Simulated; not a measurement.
## Li_Ba (0) in a 80-atom cell of BaLiF3 (Pm-3m)

Aim: the structure, spin and electronic states of Li_Ba in BaLiF3 (Pm-3m) with charge 0. The model is a cell of 80 host atoms with 1 Ba taken out and 1 Li put in.

Main program and level: unnamed code; plane-wave PAW DFT, PBEsol; relaxation and single points of a defect supercell.

**1. The starting structure**

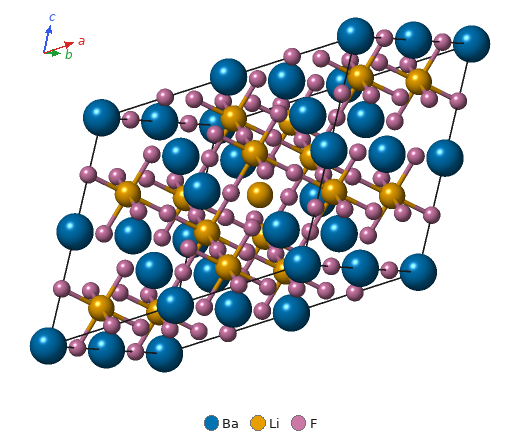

The starting structure, seen slightly off an axis (barium blue, lithium orange, fluorine pink). Some periodic images of atoms are drawn too.

The cell holds 80 atoms: 15 Ba, 17 Li and 48 F. Cell: a = 11.197 Å, b = 11.197 Å, c = 11.197 Å, α = 60.0°, β = 60.0°, γ = 60.0°. It derives from BaLiF3 (space group Pm-3m). Nearest the centre at fractional (0.500, 0.500, 0.500): Li71 at 0.00 Å, F58 at 2.80 Å, F38 at 2.80 Å, F36 at 2.80 Å, F59 at 2.80 Å, F55 at 2.80 Å, F65 at 2.80 Å, F40 at 2.80 Å.

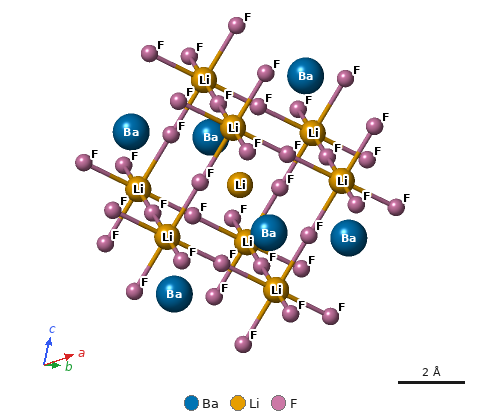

The atoms within 5 Å of the centre.

Known beforehand: the electronic dielectric constant, 2.69, and the static one, 15.66, from a response run on this crystal (DFPT, PBEsol) at that run's own cell.

The cell's shortest repeat is 11.2 Å.

The run is spin-polarised, with the moment locked to 1 μB.

**2. Relaxing the atoms, PBEsol**

Random displacements of about 0.05 Å break the site symmetry at the start, so that the relaxation can reach a distorted minimum if there is one. Forces are taken at one point at (¼, ¼, ¼). The electron count is odd, so at least one spin is unpaired; this run locks the moment at 1 μB.

The input, q0_M1.relax/input.yaml:

```yaml
crystal:
  lattice:
    - [0.0, 7.91722089, 7.91722089]
    - [7.91722089, 0.0, 7.91722089]
    - [7.91722089, 7.91722089, 0.0]
  atoms:
    - { symbol: Ba, position: [0.0, 0.0, 0.0] }
    - { symbol: Ba, position: [0.25, 0.25, 0.25] }
    - { symbol: Li, position: [0.125, 0.125, 0.125] }
    - { symbol: Li, position: [0.375, 0.375, 0.375] }
    - { symbol: F, position: [0.0, 0.25, 0.25] }
    - { symbol: F, position: [0.25, 0.0, 0.0] }
    - { symbol: F, position: [0.0, 0.0, 0.25] }
    - { symbol: F, position: [0.25, 0.25, 0.0] }
    - { symbol: F, position: [0.0, 0.25, 0.0] }
    - { symbol: F, position: [0.25, 0.0, 0.25] }
    - { symbol: Ba, position: [0.0, 0.0, 0.5] }
    - { symbol: Ba, position: [0.25, 0.25, 0.75] }
    - { symbol: Li, position: [0.125, 0.125, 0.625] }
    - { symbol: Li, position: [0.375, 0.375, 0.875] }
    - { symbol: F, position: [0.0, 0.25, 0.75] }
    - { symbol: F, position: [0.25, 0.0, 0.5] }
    - { symbol: F, position: [0.0, 0.0, 0.75] }
    - { symbol: F, position: [0.25, 0.25, 0.5] }
    - { symbol: F, position: [0.0, 0.25, 0.5] }
    - { symbol: F, position: [0.25, 0.0, 0.75] }
    - { symbol: Ba, position: [0.0, 0.5, 0.0] }
    - { symbol: Ba, position: [0.25, 0.75, 0.25] }
    - { symbol: Li, position: [0.125, 0.625, 0.125] }
    - { symbol: Li, position: [0.375, 0.875, 0.375] }
    - { symbol: F, position: [0.0, 0.75, 0.25] }
    - { symbol: F, position: [0.25, 0.5, 0.0] }
    - { symbol: F, position: [0.0, 0.5, 0.25] }
    - { symbol: F, position: [0.25, 0.75, 0.0] }
    - { symbol: F, position: [0.0, 0.75, 0.0] }
    - { symbol: F, position: [0.25, 0.5, 0.25] }
    - { symbol: Ba, position: [0.0, 0.5, 0.5] }
    - { symbol: Ba, position: [0.25, 0.75, 0.75] }
    - { symbol: Li, position: [0.125, 0.625, 0.625] }
    - { symbol: Li, position: [0.375, 0.875, 0.875] }
    - { symbol: F, position: [0.0, 0.75, 0.75] }
    - { symbol: F, position: [0.25, 0.5, 0.5] }
    - { symbol: F, position: [0.0, 0.5, 0.75] }
    - { symbol: F, position: [0.25, 0.75, 0.5] }
    - { symbol: F, position: [0.0, 0.75, 0.5] }
    - { symbol: F, position: [0.25, 0.5, 0.75] }
    - { symbol: Ba, position: [0.5, 0.0, 0.0] }
    - { symbol: Ba, position: [0.75, 0.25, 0.25] }
    - { symbol: Li, position: [0.625, 0.125, 0.125] }
    - { symbol: Li, position: [0.875, 0.375, 0.375] }
    - { symbol: F, position: [0.5, 0.25, 0.25] }
    - { symbol: F, position: [0.75, 0.0, 0.0] }
    - { symbol: F, position: [0.5, 0.0, 0.25] }
    - { symbol: F, position: [0.75, 0.25, 0.0] }
    - { symbol: F, position: [0.5, 0.25, 0.0] }
    - { symbol: F, position: [0.75, 0.0, 0.25] }
    - { symbol: Ba, position: [0.5, 0.0, 0.5] }
    - { symbol: Ba, position: [0.75, 0.25, 0.75] }
    - { symbol: Li, position: [0.625, 0.125, 0.625] }
    - { symbol: Li, position: [0.875, 0.375, 0.875] }
    - { symbol: F, position: [0.5, 0.25, 0.75] }
    - { symbol: F, position: [0.75, 0.0, 0.5] }
    - { symbol: F, position: [0.5, 0.0, 0.75] }
    - { symbol: F, position: [0.75, 0.25, 0.5] }
    - { symbol: F, position: [0.5, 0.25, 0.5] }
    - { symbol: F, position: [0.75, 0.0, 0.75] }
    - { symbol: Ba, position: [0.5, 0.5, 0.0] }
    - { symbol: Ba, position: [0.75, 0.75, 0.25] }
    - { symbol: Li, position: [0.625, 0.625, 0.125] }
    - { symbol: Li, position: [0.875, 0.875, 0.375] }
    - { symbol: F, position: [0.5, 0.75, 0.25] }
    - { symbol: F, position: [0.75, 0.5, 0.0] }
    - { symbol: F, position: [0.5, 0.5, 0.25] }
    - { symbol: F, position: [0.75, 0.75, 0.0] }
    - { symbol: F, position: [0.5, 0.75, 0.0] }
    - { symbol: F, position: [0.75, 0.5, 0.25] }
    - { symbol: Li, position: [0.5, 0.5, 0.5] }
    - { symbol: Ba, position: [0.75, 0.75, 0.75] }
    - { symbol: Li, position: [0.625, 0.625, 0.625] }
    - { symbol: Li, position: [0.875, 0.875, 0.875] }
    - { symbol: F, position: [0.5, 0.75, 0.75] }
    - { symbol: F, position: [0.75, 0.5, 0.5] }
    - { symbol: F, position: [0.5, 0.5, 0.75] }
    - { symbol: F, position: [0.75, 0.75, 0.5] }
    - { symbol: F, position: [0.5, 0.75, 0.5] }
    - { symbol: F, position: [0.75, 0.5, 0.75] }
  host:
    repeats: [2, 2, 2]
    atoms:
      - { symbol: Ba, position: [0.0, 0.0, 0.0] }
      - { symbol: Ba, position: [0.5, 0.5, 0.5] }
      # ... 8 more atoms of the perfect host
basis:
  ecutwfc: 420
  xc_grid: 2
hamiltonian:
  xc: pbesol
kpoints:
  mp_grid: { grid: [1, 1, 1], shift: [0.25, 0.25, 0.25] }
magnetization:
  spin_polarized: true
  initial_magnetization: 1
  spin_locking: { lock_magnetization: hard }
scf:
  occupations: { method: fixed }
  max_iter: 100
output:
  forces: true
  charged_corrections:
    epsilon: 2.69
    static_epsilon: 15.66
    defect_position: [0.5, 0.5, 0.5]
relax:
  f_tol: 0.02
  max_steps: 80
  random_displacement: { amplitude: 0.05, seed: 9189 }
checkpoint:
  write: "../q0_M1.relax.run"
  compress: false
  write_wavefunctions: true
  write_every: 100000
```

Launch:

```console
$ dft run input.yaml --threads 4 --pin off --max-ram 7536MiB --backend cpu --events-out ev --progress --plain --runs-dir out
```

Numbers of over 12 decimals in the logs are rounded to 6 here.

Log:

```text
[... repeated set-up lines and file paths are left out, and long positions are rounded to six places ...]
Engine: dft, aarch64-unknown-linux-gnu
Pseudopotentials: kind: paw
Pseudopotential: Ba, paw, valence charge 10, recommended cutoff 420 eV (normal), Ba.paw
Pseudopotential: Li, paw, valence charge 3, recommended cutoff 420 eV (normal), Li.paw
Pseudopotential: F, paw, valence charge 7, recommended cutoff 420 eV (normal), F.paw
Functional definition: PBEsol
  exchange = pbesol_x
  correlation = pbesol_c
Crystal: 80 atoms, lattice volume = 992.541 Å³
Basis set: ecut = 420 eV, 19579 PW (Γ), exchange–correlation on 150×150×150 points (8 copies of the dense FFT grid, shifted against one another)
Bands: 349, of which v1, the nominal top of the filled ones, is band 269 counted from 1 (268 counted from 0)
Symmetry: 1 space group operations
k-points: 1
Non-local potential: Ba, projectors of the file, l = 0: 3, l = 1: 2, l = 2: 2, l = 3: 2
Non-local potential: Li, projectors of the file, l = 0: 3, l = 1: 2, l = 2: 1
Non-local potential: F, projectors of the file, l = 0: 2, l = 1: 2, l = 2: 1
PAW form: soft (Blöchl's): semilocal exchange-correlation on the pseudo side does not see the compensation charge
PAW frozen core: Ba, regenerated for the run's functional, and the local potential with it (the file was generated under x = pbe(κ = 0.804, μ = 0.219515), c = pbe(β = 0.066725))
PAW frozen core: F, regenerated for the run's functional, and the local potential with it (the file was generated under x = pbe(κ = 0.804, μ = 0.219515), c = pbe(β = 0.066725))
PAW one-centre angular grid: Ba, 194 points (default); XC on 64 Gauss nodes
PAW one-centre angular grid: Li, 110 points (default); XC on 64 Gauss nodes
PAW one-centre angular grid: F, 110 points (default); XC on 64 Gauss nodes
Initial density: superposition of atomic densities (chi_scale 0.1, normalization cell, long waves kept (reshape's long-wave potential 0.36 eV rms))
Starting moments: Σ|m| = 1 μB on 80 of 80 sites
Initial wavefunctions: pseudopotential atomic-orbital guess
Functional: x = pbesol(κ = 0.804, μ = 0.123457), c = pbesol(β = 0.046)
SCF iter   1: F=—  HF=-129999.779753 eV  |F-HF|=—  |Δ(HF+E_count)|=         —  Δρ=6.99e-2 (↑6.70e-2 ↓6.99e-2)  dr2=1.80e2  dr2_m=3.42e-1  M=1.000 μB ∫|m|=1.061 μB  β_m=0.30  ethr=3.10e-3  ⟨swp⟩=6.0  Hψ=2504  notcnv=0  defer=156
preconditioner: auto → Resta (q_TF=auto, 2.463 Å⁻¹)  ε∞=4.2  [insulator: Δε(μ)=0.027 eV  Ē_g=14.307 eV  n_scr=258 (ndim 8)  ℏωp=25.6 eV  f_vac=0.000  ε∞_Penn≈4.2]
spin=Collinear: Resta preconditioning applied to the charge; magnetization (m = ρ↑ − ρ↓) channel mixes plain (no charge-response kernel on spin).
SCF iter   2: F=—  HF=-129961.228763 eV  |F-HF|=—  |Δ(HF+E_count)|=    3.86e1  Δρ=2.48e-2 (↑2.09e-2 ↓2.48e-2)  dr2=3.27e1  dr2_m=2.97e-1  M=1.000 μB ∫|m|=1.078 μB  β_m=0.37  ethr=3.10e-3  ⟨swp⟩=3.0  Hψ=1209  notcnv=0  defer=156
[...]
SCF iter   7: F=—  HF=-129950.817550 eV  |F-HF|=—  |Δ(HF+E_count)|=   1.75e-1  Δρ=1.52e-2 (↑2.61e-3 ↓1.52e-2)  dr2=2.45e0  dr2_m=4.84e-1  M=1.000 μB ∫|m|=1.150 μB  β_m=0.38  ethr=6.29e-4  ⟨swp⟩=2.0  Hψ=721  notcnv=0  defer=156
SCF iter   8: F=—  HF=-129950.754300 eV  |F-HF|=—  |Δ(HF+E_count)|=   6.33e-2  Δρ=9.95e-3 (↑2.25e-3 ↓9.95e-3)  dr2=9.71e-1  dr2_m=2.13e-1  M=1.000 μB ∫|m|=1.123 μB  β_m=0.51  ethr=4.56e-4  ⟨swp⟩=1.5  Hψ=547  notcnv=0  defer=156
SCF iter   9: F=—  HF=-129950.754633 eV  |F-HF|=—  |Δ(HF+E_count)|=   3.33e-4  Δρ=1.16e-2 (↑2.16e-3 ↓1.16e-2)  dr2=1.55e0  dr2_m=2.87e-1  M=1.000 μB ∫|m|=1.137 μB  β_m=0.47  ethr=1.81e-4  ⟨swp⟩=3.0  Hψ=947  notcnv=0  defer=156
SCF iter  10: F=—  HF=-129950.751644 eV  |F-HF|=—  |Δ(HF+E_count)|=   2.99e-3  Δρ=1.14e-2 (↑1.93e-3 ↓1.14e-2)  dr2=1.37e0  dr2_m=2.66e-1  M=1.000 μB ∫|m|=1.127 μB  β_m=0.40  ethr=1.81e-4  ⟨swp⟩=3.0  Hψ=713  notcnv=0  defer=156
[...]
SCF iter  91: F=—  HF=-129950.683745 eV  |F-HF|=—  |Δ(HF+E_count)|=   3.24e-6  Δρ=7.48e-4 (↑6.00e-6 ↓7.48e-4)  dr2=4.40e-3  dr2_m=1.27e-3  M=1.000 μB ∫|m|=1.082 μB  β_m=0.00  ethr=3.52e-7  ⟨swp⟩=1.0  Hψ=546  notcnv=0  defer=156
SCF iter  92: F=—  HF=-129950.683750 eV  |F-HF|=—  |Δ(HF+E_count)|=   5.27e-6  Δρ=6.55e-4 (↑5.24e-6 ↓6.55e-4)  dr2=3.22e-3  dr2_m=9.73e-4  M=1.000 μB ∫|m|=1.082 μB  β_m=0.00  ethr=3.52e-7  ⟨swp⟩=1.0  Hψ=546  notcnv=0  defer=156
SCF iter  93: F=—  HF=-129950.683747 eV  |F-HF|=—  |Δ(HF+E_count)|=   2.98e-6  Δρ=1.53e-3 (↑6.54e-6 ↓1.53e-3)  dr2=1.99e-2  dr2_m=5.33e-3  M=1.000 μB ∫|m|=1.085 μB  β_m=0.00  ethr=3.52e-7  ⟨swp⟩=1.0  Hψ=546  notcnv=0  defer=156  recentre
SCF iter  94: F=—  HF=-129950.683744 eV  |F-HF|=—  |Δ(HF+E_count)|=   3.72e-6  Δρ=5.74e-4 (↑3.76e-6 ↓5.74e-4)  dr2=2.21e-3  dr2_m=7.47e-4  M=1.000 μB ∫|m|=1.082 μB  β_m=0.00  ethr=3.52e-7  ⟨swp⟩=1.0  Hψ=546  notcnv=0  defer=156
SCF iter  95: F=—  HF=-129950.683736 eV  |F-HF|=—  |Δ(HF+E_count)|=   7.49e-6  Δρ=8.25e-4 (↑4.09e-6 ↓8.25e-4)  dr2=5.32e-3  dr2_m=1.54e-3  M=1.000 μB ∫|m|=1.081 μB  β_m=0.00  ethr=3.52e-7  ⟨swp⟩=1.0  Hψ=546  notcnv=0  defer=156  recentre
SCF iter  96: F=—  HF=-129950.683747 eV  |F-HF|=—  |Δ(HF+E_count)|=   1.12e-5  Δρ=8.08e-4 (↑3.41e-6 ↓8.08e-4)  dr2=5.20e-3  dr2_m=1.48e-3  M=1.000 μB ∫|m|=1.083 μB  β_m=0.00  ethr=3.52e-7  ⟨swp⟩=1.0  Hψ=546  notcnv=0  defer=156
SCF iter  97: F=—  HF=-129950.683748 eV  |F-HF|=—  |Δ(HF+E_count)|=   5.77e-7  Δρ=7.20e-4 (↑3.45e-6 ↓7.20e-4)  dr2=3.97e-3  dr2_m=1.17e-3  M=1.000 μB ∫|m|=1.083 μB  β_m=0.00  ethr=3.52e-7  ⟨swp⟩=1.0  Hψ=546  notcnv=0  defer=156
SCF iter  98: F=—  HF=-129950.683739 eV  |F-HF|=—  |Δ(HF+E_count)|=   8.56e-6  Δρ=1.06e-3 (↑3.18e-6 ↓1.06e-3)  dr2=7.88e-3  dr2_m=2.56e-3  M=1.000 μB ∫|m|=1.085 μB  β_m=0.00  ethr=3.52e-7  ⟨swp⟩=1.0  Hψ=1252  notcnv=0
SCF iter  99: F=-129950.674788 eV  HF=-129950.683741 eV  |F-HF|=8.95e-3  |Δ(HF+E_count)|=   2.10e-6  Δρ=1.31e-3 (↑4.04e-6 ↓1.31e-3)  dr2=1.17e-2  dr2_m=3.92e-3  M=1.000 μB ∫|m|=1.082 μB  β_m=0.00  ethr=3.52e-7  ⟨swp⟩=1.0  Hψ=1252  notcnv=0
SCF iter 100: F=-129950.533303 eV  HF=-129950.683880 eV  |F-HF|=1.51e-1  |Δ(HF+E_count)|=   1.38e-4  Δρ=5.25e-3 (↑8.90e-6 ↓5.25e-3)  dr2=1.94e-1  dr2_m=6.28e-2  M=1.000 μB ∫|m|=1.096 μB  β_m=0.00  ethr=3.52e-7  ⟨swp⟩=1.0  Hψ=1252  notcnv=0  recentre
Error: did not converge after 100 iterations: dr2 = 1.94e-1 (threshold 1.00e-5), under the density mixer `msr1`, which `scf.mixing.algorithm: auto` chose by the deck's other keys (a typed `msr1` with `scf.mixing.negative_modes: turned` turns such directions [...]
```

The job ended after 3.8 min (4 threads of Arm Neoverse V1, shared host; peak memory 3 GiB).

Reading the cycles: dr2 is the Hartree energy of the density residual (eV), the measure of convergence; HF is the Harris–Foulkes estimate of the energy, which meets the free energy F at convergence.

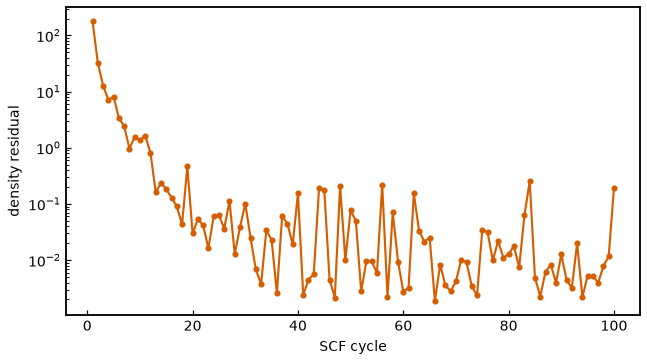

Residual by cycle in this run.

The run stopped without converging, so none of its numbers is a property of the system.

After 100 cycles the residual stands at 0.19, against 0.050 at cycle 51 and a least value of 0.0019. The cap of 100 cycles in the input ended the loop.

The program's message: “Error: did not converge after 100 iterations: dr2 = 1.94e-1 (threshold 1.00e-5), under the density mixer `msr1`, which `scf.mixing.algorithm: auto` chose by the deck's other keys (a typed `msr1` with …”

(Part 1 of 3 ends here.)

[Logs are printed without paths, hosts, clocks, repeated set-up lines and the standing remarks that a program may print on its own settings, such as how far it seeks lower states.]

[Hosts, paths, dates, database ids (printed as entryN), source tags and the programs' standing remarks are cut or masked in the printed files.]

[A defect's name tells the site on which it was built; relaxed atoms can leave that site.]

[For some hosts the program warned that the k-mesh of the response run may be too coarse for force constants and the static dielectric constant; such warnings are not shown here.]
